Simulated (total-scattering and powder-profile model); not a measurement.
# When intensities mislead: texture in HgO

HgO in the trigonal space group P3₁21, with a = 3.615 Å and c = 8.835 Å (computed by DFT). The lines were simulated for Cu Kα₁ and Kα₂ radiation, once for crystallites that point in all directions alike and once for a sample with a preferred orientation. Lines that stand closer than their width are drawn as one, and each pattern is scaled to its own strongest.

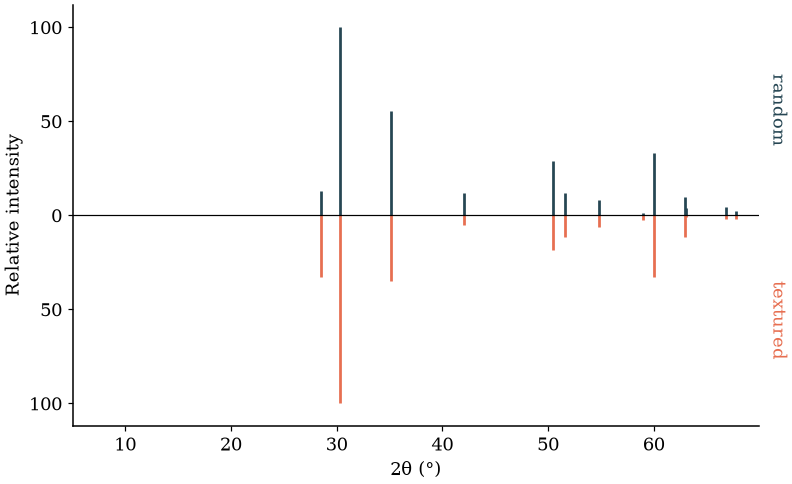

(102) at 35.1° changes most, from 55 % to 35 % of the strongest peak. The texture follows the March–Dollase function with parameter 0.5, under 1: crystallites lie mostly with (100) planes parallel to the sample's surface, as plates do, and reflections of planes near to them gain. All lines stay in place. Only the intensities mislead, for instance when they are used to find atomic positions or phase fractions. The structure is taken as given: this run doesn't tell whether it is the form that the compound takes at room conditions.
